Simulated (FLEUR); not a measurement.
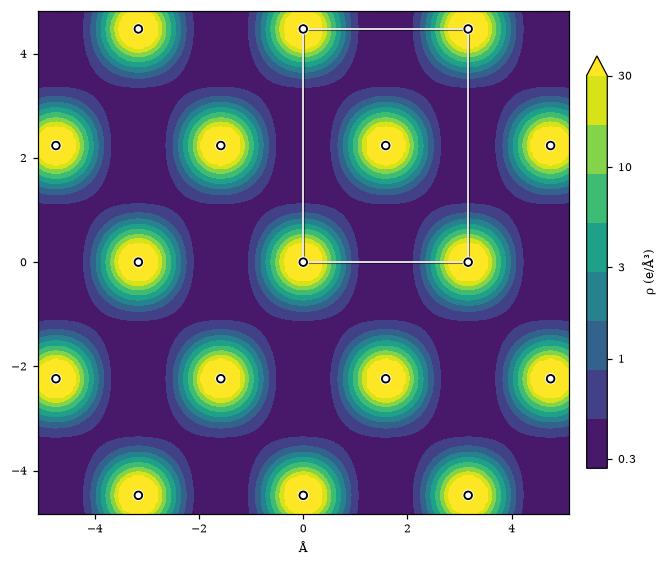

*W. Total electron density on the (101̄) plane of the conventional cell. Circles mark the nuclei in the plane (W).*

Space group Im-3m.

Level of theory: FLEUR Kohn-Sham DFT of a periodic cell, RPBE, spin-orbit coupling, all-electron (FLEUR).

The calculation treats all electrons.

```
CELL_PARAMETERS angstrom
3.16469 0.00000 0.00000
0.00000 3.16469 0.00000
0.00000 0.00000 3.16469
ATOMIC_POSITIONS crystal
W 0.00000 0.00000 0.00000
W 0.50000 0.50000 0.50000
```

What does the map show?

Atoms in the plane: W.
W–W (2.74 Å): ρ at the midpoint is about 0.42 e/Å³.
Between the atoms the lowest density in this plane is 0.27 e/Å³.

Timing: the RPBE band structure with spin-orbit coupling behind this took 3.8 min of wall time on one thread of Arm Neoverse V2. The host was shared with other jobs, which can slow a run.
